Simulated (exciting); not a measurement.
# The S K absorption edge of Ag₂S, electron and core hole interacting

Ag₂S (space group Cm, No. 8), with a = 7.023 Å, b = 4.723 Å, c = 7.434 Å and β = 90.1°. The absorbing S atom has five Ag at 2.41 to 2.70 Å as nearest neighbours. The all-electron program exciting solved the Bethe–Salpeter equation for the S K edge on LDA bands, with 41 empty bands on 4 × 4 × 2 k-points and a Lorentzian half width of 0.45 eV. The curves differ in how much of the interaction between the excited electron and the core hole they keep.

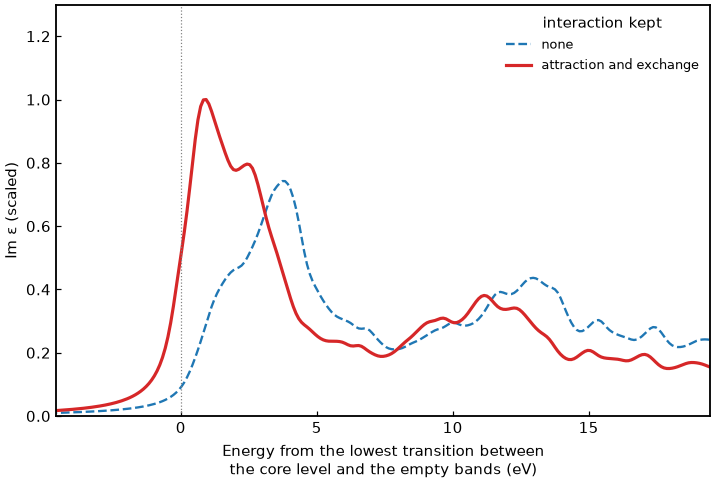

In the range drawn the curve without any interaction is highest at 3.8 eV, the one with the full interaction at 0.9 eV. Of the absorption drawn, the part below 3 eV rises from 18 to 40 %: the attraction between the electron and the hole moves weight down. The first bright line lies within 0.1 eV of the plot's zero. On 32 k-points such energies aren't converged. Leaving out the exchange part of the interaction changes the curve by at most 1 % of its height. With 32 k-points the small features at higher energy aren't all real. Absolute edge energies aren't given, since Kohn–Sham levels miss them by far. The crystal has two inequivalent S sites; this is one of them. The structure is taken as given: this run doesn't tell whether it is the form that the compound takes at room conditions.

Values given without a source come from calculations.

Wall times of the underlying runs (exciting, LDA, LAPW, Ag2S, 6 atoms, k-mesh 4×4×2), on shared hosts:

| run | empty bands | hardware | wall time |
| --- | --- | --- | --- |
| SCF | – | 4 MPI ranks of Intel Xeon 6975P-C (Granite Rapids) | 70 s |
| core-level BSE, from stored matrix elements | 41 | 4 MPI ranks of Intel Xeon 6975P-C (Granite Rapids) | 14 min |
| independent-particle core spectrum, from stored matrix elements | 41 | 4 threads of Intel Xeon 6975P-C (Granite Rapids) | 3 s |
| core-level BSE without exchange, from stored matrix elements | 41 | 4 threads of Intel Xeon 6975P-C (Granite Rapids) | 12 s |

Each time is that of one step. Some steps read the files of earlier runs, which need not all be listed here.
